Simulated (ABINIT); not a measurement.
# ZnSe (Stilleite): making up for missing bands

Aim: few bands, with and without a completion of the sum over empty states, for ZnSe (Stilleite).

Program: ABINIT 10.8.3. Level of theory: PBE and many-body steps on it, plane waves. Results are calculated unless marked as measured.

**1. Set-up**

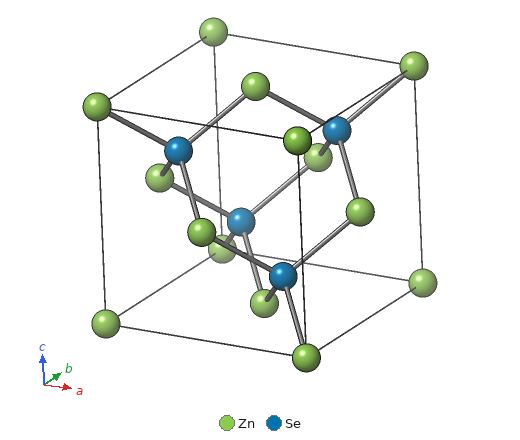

Start, viewed slightly off an axis; zinc green, selenium blue. This picture shows the conventional cell, with its axes. Bonds to atoms that aren't drawn are left out. Some periodic images of atoms are drawn too.

The cell and positions come from the Crystallography Open Database and are kept as given unless a step says otherwise.

**2. Empty states on the mesh, 4×4×4 mesh, 161 bands**

This step: ABINIT 10.8.3; DFT, PBE, plane waves, norm-conserving pseudopotentials.

The sums over transitions need many empty states on a uniform mesh; this step solves for them.

File run.abi:

```
acell 3*1.0 Angstrom
rprim 
  -0.000000000000 2.833800000000 2.833800000000
  2.833800000000 -0.000000000000 2.833800000000
  2.833800000000 2.833800000000 0.000000000000
ntypat 2
znucl 30 34
natom 2
typat 1 2
xred 
  0.000000000000 0.000000000000 0.000000000000
  0.250000000000 0.250000000000 0.250000000000
pp_dirpath "pseudos"
pseudos "Zn.upf, Se.upf"
ecut 39
ngkpt 4 4 4
nshiftk 1
shiftk 0 0 0
kptopt 1
chksymbreak 0
irdden 1
istwfk *1
nband 161
prtvol 0
optdriver 6
gwr_task "HDIAGO"
paral_kgb 0
occopt 1
indata_prefix "in"
outdata_prefix "out"
tmpdata_prefix "tmp"
```

Launch:

```console
OMP_NUM_THREADS=1 mpirun -n 4 abinit run.abi > log
```

Output:

```text
.Version 10.8.3 of ABINIT. v10.8.2 released Aug 2026.

 Symmetries : space group F-4 3 m (#216); Bravais cF (face-center cubic)
[... echo of the input left out ...]
== DATASET  1 ==================================================================
-   mpi_nproc: 4, omp_nthreads: 1 (-1 if OMP is not activated)

--- !DatasetInfo
iteration_state: {dtset: 1, }
dimensions: {natom: 2, nkpt: 8, mband: 161, nsppol: 1, nspinor: 1, nspden: 1, mpw: 3591, }
cutoff_energies: {ecut:  39.0, pawecutdg:  -1.0, }
[...]
Direct band gap semiconductor
 Fundamental gap:     1.288 (eV)
   VBM:     3.405 (eV) at k: [ 0.0000E+00,  0.0000E+00,  0.0000E+00]
   CBM:     4.693 (eV) at k: [ 0.0000E+00,  0.0000E+00,  0.0000E+00]
 Direct gap:         1.288 (eV) at k: [ 0.0000E+00,  0.0000E+00,  0.0000E+00]

== END DATASET(S) ==============================================================
================================================================================

 -outvars: echo values of variables after computation  --------
           etotal      0.0000000000E+00
            nband         161
             nkpt           8
          spgroup         216
 [... the other variables as echoed above ...]

 Calculation completed.
```

It took 69 s on 4 MPI ranks of Arm Neoverse V1, shared host; peak memory 3 GiB; 4.6 min of CPU time.

This step gave:

| Quantity | Value |
| --- | --- |
| gap | 1.288 eV |
| k of the valence top | 0, 0, 0 |
| k of the conduction bottom | 0, 0, 0 |
| least direct gap | 1.288 eV |
| k points computed | 8 |
| lowest point of the top converged band, above the valence top | 110.4414 eV |

On this mesh the gap is 1.288 eV.

The density comes from a self-consistent run that is not shown.

**3. Screening, 4×4×4 mesh, 153 bands, screening to 190.5 eV**

The RPA dielectric matrix is built and inverted for each q.

This step: RPA screening on PBE, plane waves, norm-conserving pseudopotentials.

run.abi, as its differences from that of step 2:

```diff
@@ -20,10 +20,11 @@
 chksymbreak 0
-irdden 1
 istwfk *1
-nband 161
-prtvol 0
-optdriver 6
-gwr_task "HDIAGO"
-paral_kgb 0
 occopt 1
+irdwfk 1
+optdriver 3
+nband 153
+ecuteps 7
+inclvkb 2
+awtr 1
+symchi 1
 indata_prefix "in"
```

Output:

```text
.Version 10.8.3 of ABINIT. v10.8.2 released Aug 2026.

 Symmetries : space group F-4 3 m (#216); Bravais cF (face-center cubic)
[... echo of the input left out ...]
== DATASET  1 ==================================================================
-   mpi_nproc: 4, omp_nthreads: 1 (-1 if OMP is not activated)

--- !DatasetInfo
iteration_state: {dtset: 1, }
dimensions: {natom: 2, nkpt: 8, mband: 153, nsppol: 1, nspinor: 1, nspden: 1, mpw: 3591, }
cutoff_energies: {ecut:  39.0, pawecutdg:  -1.0, }
electrons: {nelect:   3.60000000E+01, charge:   0.00000000E+00, occopt:   1.00000000E+00, tsmear:   1.00000000E-02, }

 SCREENING: Calculation of the susceptibility and dielectric matrices

 Based on a program developped by R.W. Godby, V. Olevano, G. Onida, and L. Reining.
 Incorporated in ABINIT by V. Olevano, G.-M. Rignanese, and M. Torrent.
.Using double precision arithmetic ; gwpc =  8

[... cell and pseudopotentials left out ...]
--------------------------------------------------------------------------------

 ==== K-mesh for the wavefunctions ====
 Number of points in the irreducible wedge :     8
[... list of points left out ...]
 Together with 24 symmetry operations and time-reversal symmetry
 yields    64 points in the full Brillouin Zone.

 ==== Q-mesh for the screening function ====
 Number of points in the irreducible wedge :     8
[... list of points left out ...]
 Together with 24 symmetry operations and time-reversal symmetry
 yields    64 points in the full Brillouin Zone.

 setmesh: FFT mesh size selected  =    32x   32x   32
          total number of points  =        32768

 vcoul_init : cutoff-mode = AUXILIARY_FUNCTION
 q-points for optical limit:   1
     1)      0.000010    0.000020    0.000030

- screening: taking advantage of time-reversal symmetry
- Maximum band index for partially occupied states nbvw = 18
- Remaining bands to be divided among processors   nbcw = 135
- Number of bands treated by each node ~33

 Number of electrons calculated from density =   36.0000; Expected =   36.0000
 average of density, n =  0.117211
 r_s =    1.2676
 omega_plasma =   33.0248 [eV]

 calculating chi0 at frequencies [eV] :
  1    0.000000E+00    0.000000E+00
  2    0.000000E+00    3.302477E+01

--------------------------------------------------------------------------------
  q-point number  1        q = ( 0.000000, 0.000000, 0.000000) [r.l.u.]
--------------------------------------------------------------------------------
[... chi0 elements left out ...]
 For q-point:  0.000010 0.000020 0.000030
  dielectric constant =  14.0448
  dielectric constant without local fields =  15.0042

  Average fulfillment of the sum rule on Im[epsilon] for q-point    1 :     57.71  [%]
[... wings left out ...]
  q-point number  2        q = ( 0.250000, 0.000000, 0.000000) [r.l.u.]
--------------------------------------------------------------------------------
[... chi0 elements left out ...]
  Average fulfillment of the sum rule on Im[epsilon] for q-point    2 :     69.26  [%]

 [... 6 further q-points ...]
```

Run time: 67 s. Hardware: 4 MPI ranks; peak memory 1.3 GiB.

This step gave:

```yaml
eps_infinity_with_local_fields_on_this_mesh_along_the_program_s_q_direction: 14.04
the_same_without_local_fields: 15.00
plasma_frequency: 33.02 eV
plane_waves_in_the_screening_matrix: 283
```

Local fields lower ε∞ by 6 %. On a Γ-centred mesh this coarse the value itself is usually too large, while a short band sum pulls it down.

**4. 153 bands**

The self-energy is evaluated for the states that the input lists, and the levels follow from it, in one-shot runs by the linearised quasiparticle equation.

This step: G0W0 on PBE, plane waves, norm-conserving pseudopotentials.

run.abi, as its differences from that of step 3:

```diff
@@ -23,8 +23,15 @@
 irdwfk 1
-optdriver 3
+optdriver 4
 nband 153
+gwcalctyp 0
+ecutsigx 39
+symsigma 1
+nkptgw 1
+kptgw 
+  0.0000000000 0.0000000000 0.0000000000
+bdgw 
+  16 22
 ecuteps 7
-inclvkb 2
-awtr 1
-symchi 1
+irdscr 1
+ppmodel 1
 indata_prefix "in"
```

Output:

```text
.Version 10.8.3 of ABINIT. v10.8.2 released Aug 2026.

 Symmetries : space group F-4 3 m (#216); Bravais cF (face-center cubic)
[... echo of the input left out ...]
== DATASET  1 ==================================================================
-   mpi_nproc: 4, omp_nthreads: 1 (-1 if OMP is not activated)

--- !DatasetInfo
iteration_state: {dtset: 1, }
dimensions: {natom: 2, nkpt: 8, mband: 153, nsppol: 1, nspinor: 1, nspden: 1, mpw: 3591, }
cutoff_energies: {ecut:  39.0, pawecutdg:  -1.0, }
electrons: {nelect:   3.60000000E+01, charge:   0.00000000E+00, occopt:   1.00000000E+00, tsmear:   1.00000000E-02, }

 SIGMA: Calculation of the GW corrections

 Based on a program developped by R.W. Godby, V. Olevano, G. Onida, and L. Reining.
 Incorporated in ABINIT by V. Olevano, G.-M. Rignanese, and M. Torrent.
.Using double precision arithmetic ; gwpc =  8

[... cell and pseudopotentials left out ...]
--------------------------------------------------------------------------------

 ==== K-mesh for the wavefunctions ====
 Number of points in the irreducible wedge :     8
[... list of points left out ...]
 Together with 24 symmetry operations and time-reversal symmetry
 yields    64 points in the full Brillouin Zone.

 ==== Q-mesh for screening function ====
 Number of points in the irreducible wedge :     8
[... list of points left out ...]
 Together with 24 symmetry operations and time-reversal symmetry
 yields    64 points in the full Brillouin Zone.

 vcoul_init : cutoff-mode = AUXILIARY_FUNCTION
 q-points for optical limit:   1
     1)      0.000010    0.000020    0.000030
 setmesh: FFT mesh size selected  =    45x   45x   45
          total number of points  =        91125

 Number of electrons calculated from density =   36.0000; Expected =   36.0000
 average of density, n =  0.117211
 r_s =    1.2676
 omega_plasma =   33.0248 [eV]

 === KS Band Gaps ===
  >>>> For spin  1
   Minimum direct gap =   1.2881 [eV], located at k-point      :   0.0000  0.0000  0.0000
   Fundamental gap    =   1.2881 [eV], Top of valence bands at :   0.0000  0.0000  0.0000
                                       Bottom of conduction at :   0.0000  0.0000  0.0000
 SIGMA fundamental parameters:
 PLASMON POLE MODEL  1
 number of plane-waves for SigmaX                 3527
 number of plane-waves for SigmaC and W            283
 number of plane-waves for wavefunctions          3527
 number of bands                                   153
 number of independent spin polarizations            1
 number of spinorial components                      1
 number of k-points in IBZ                           8
 number of q-points in IBZ                           8
 number of symmetry operations                      24
 number of k-points in BZ                           64
 number of q-points in BZ                           64
 number of frequencies for dSigma/dE                 9
 frequency step for dSigma/dE [eV]                0.25
 number of omega for Sigma on real axis              0
 max omega for Sigma on real axis  [eV]           0.00
 zcut for avoiding poles [eV]                     0.10

 EPSILON^-1 parameters (SCR file):
 dimension of the eps^-1 matrix on file            283
 dimension of the eps^-1 matrix used               283
 number of plane-waves for wavefunctions          3527
 number of bands                                   153
 number of q-points in IBZ                           8
 number of frequencies                               2
 number of real frequencies                          1
 number of imag frequencies                          1

 matrix elements of self-energy operator (all in [eV])

 Perturbative Calculation

--- !SelfEnergy_ee
iteration_state: {dtset: 1, }
kpoint     : [   0.000,    0.000,    0.000, ]
spin       : 1
KS_gap     :    1.288
QP_gap     :    2.521
Delta_QP_KS:    1.233
data: !SigmaeeData |
     Band     E0 <VxcDFT>   SigX SigC(E0)      Z dSigC/dE  Sig(E)    E-E0       E
       16   3.405 -16.589 -20.446   2.207   0.799  -0.251 -17.908  -1.319   2.086
       17   3.405 -16.589 -20.446   2.207   0.799  -0.251 -17.908  -1.319   2.086
       18   3.405 -16.589 -20.446   2.207   0.799  -0.251 -17.908  -1.319   2.086
       19   4.693 -12.624  -8.875  -3.855   0.815  -0.226 -12.710  -0.086   4.607
       20   9.220 -10.891  -5.994  -4.454   0.813  -0.230 -10.531   0.360   9.580
       21   9.220 -10.891  -5.994  -4.454   0.813  -0.230 -10.531   0.360   9.580
       22   9.220 -10.891  -5.994  -4.454   0.813  -0.230 -10.531   0.360   9.580

== END DATASET(S) ==============================================================
================================================================================

 -outvars: echo values of variables after computation  --------
           etotal      0.0000000000E+00
            nband         153
             nkpt           8
          spgroup         216
 [... the other variables as echoed above ...]

 Calculation completed.
```

It took 12 s on 4 MPI ranks; peak memory 1 GiB.

This step gave:

| Property | Result |
| --- | --- |
| G0W0 gap on the points computed | 2.521 eV |
| starting gap on the mesh | 1.288 eV |
| k of the valence top | 0, 0, 0 |
| k of the conduction bottom | 0, 0, 0 |
| Z at the valence top | 0.799 |
| Z at the conduction bottom | 0.815 |
| least direct G0W0 gap on the computed points | 2.521 eV |

The gap on the mesh goes from 1.29 eV to 2.52 eV, a correction of +1.23 eV.

**5. Screening, 4×4×4 mesh, 30 bands, screening to 190.5 eV**

This step: RPA screening on PBE, plane waves, norm-conserving pseudopotentials.

run.abi, as its differences from that of step 4:

```diff
@@ -23,15 +23,8 @@
 irdwfk 1
-optdriver 4
-nband 153
-gwcalctyp 0
-ecutsigx 39
-symsigma 1
-nkptgw 1
-kptgw 
-  0.0000000000 0.0000000000 0.0000000000
-bdgw 
-  16 22
+optdriver 3
+nband 30
 ecuteps 7
-irdscr 1
-ppmodel 1
+inclvkb 2
+awtr 1
+symchi 1
 indata_prefix "in"
```

Output:

```text
.Version 10.8.3 of ABINIT. v10.8.2 released Aug 2026.

 Symmetries : space group F-4 3 m (#216); Bravais cF (face-center cubic)
[... echo of the input left out ...]
== DATASET  1 ==================================================================
-   mpi_nproc: 4, omp_nthreads: 1 (-1 if OMP is not activated)

--- !DatasetInfo
iteration_state: {dtset: 1, }
dimensions: {natom: 2, nkpt: 8, mband: 30, nsppol: 1, nspinor: 1, nspden: 1, mpw: 3591, }
cutoff_energies: {ecut:  39.0, pawecutdg:  -1.0, }
electrons: {nelect:   3.60000000E+01, charge:   0.00000000E+00, occopt:   1.00000000E+00, tsmear:   1.00000000E-02, }

 SCREENING: Calculation of the susceptibility and dielectric matrices

 Based on a program developped by R.W. Godby, V. Olevano, G. Onida, and L. Reining.
 Incorporated in ABINIT by V. Olevano, G.-M. Rignanese, and M. Torrent.
.Using double precision arithmetic ; gwpc =  8

[... cell and pseudopotentials left out ...]
--------------------------------------------------------------------------------

 ==== K-mesh for the wavefunctions ====
 Number of points in the irreducible wedge :     8
[... list of points left out ...]
 Together with 24 symmetry operations and time-reversal symmetry
 yields    64 points in the full Brillouin Zone.

 ==== Q-mesh for the screening function ====
 Number of points in the irreducible wedge :     8
[... list of points left out ...]
 Together with 24 symmetry operations and time-reversal symmetry
 yields    64 points in the full Brillouin Zone.

 setmesh: FFT mesh size selected  =    32x   32x   32
          total number of points  =        32768

 vcoul_init : cutoff-mode = AUXILIARY_FUNCTION
 q-points for optical limit:   1
     1)      0.000010    0.000020    0.000030

- screening: taking advantage of time-reversal symmetry
- Maximum band index for partially occupied states nbvw = 18
- Remaining bands to be divided among processors   nbcw = 12
- Number of bands treated by each node ~3

 Number of electrons calculated from density =   36.0000; Expected =   36.0000
 average of density, n =  0.117211
 r_s =    1.2676
 omega_plasma =   33.0248 [eV]

 calculating chi0 at frequencies [eV] :
  1    0.000000E+00    0.000000E+00
  2    0.000000E+00    3.302477E+01

--------------------------------------------------------------------------------
  q-point number  1        q = ( 0.000000, 0.000000, 0.000000) [r.l.u.]
--------------------------------------------------------------------------------
[... chi0 elements left out ...]
 For q-point:  0.000010 0.000020 0.000030
  dielectric constant =  13.8231
  dielectric constant without local fields =  14.8999

  Average fulfillment of the sum rule on Im[epsilon] for q-point    1 :     11.60  [%]
[... wings left out ...]
  q-point number  2        q = ( 0.250000, 0.000000, 0.000000) [r.l.u.]
--------------------------------------------------------------------------------
[... chi0 elements left out ...]
  Average fulfillment of the sum rule on Im[epsilon] for q-point    2 :     23.16  [%]

 [... 6 further q-points ...]
```

Run time: 8.7 s. Hardware: 4 MPI ranks; peak memory 0.71 GiB; 34 s of CPU time.

This step gave:

```yaml
eps_infinity_with_local_fields_on_this_mesh_along_the_program_s_q_direction: 13.82
the_same_without_local_fields: 14.90
plasma_frequency: 33.02 eV
plane_waves_in_the_screening_matrix: 283
```

(Part 1 of 2 ends here.)

[Paths, hosts, dates, memory and timing lines, banners, echoed tables and standing remarks are left out of the program output.]

[Logs are printed without paths, hosts, clocks, repeated set-up lines and the standing remarks that a program may print on its own settings, such as how far it seeks lower states.]

[Runs of the session that timed out or met a known fault of the program may be left out.]

[Hosts, paths, dates, database ids (printed as entryN), source tags and the programs' standing remarks are cut or masked in the printed files.]

[G0W0 gaps are taken among the corrected bands and points alone; a level outside them can change the order at an edge.]

[Where the unnamed code stands beside ABINIT at settings called matched, ABINIT's density can come from a denser mesh and the files from another edition; pairs whose starting gaps differed by over 0.03 eV were left out, so agreement reads better than it is.]
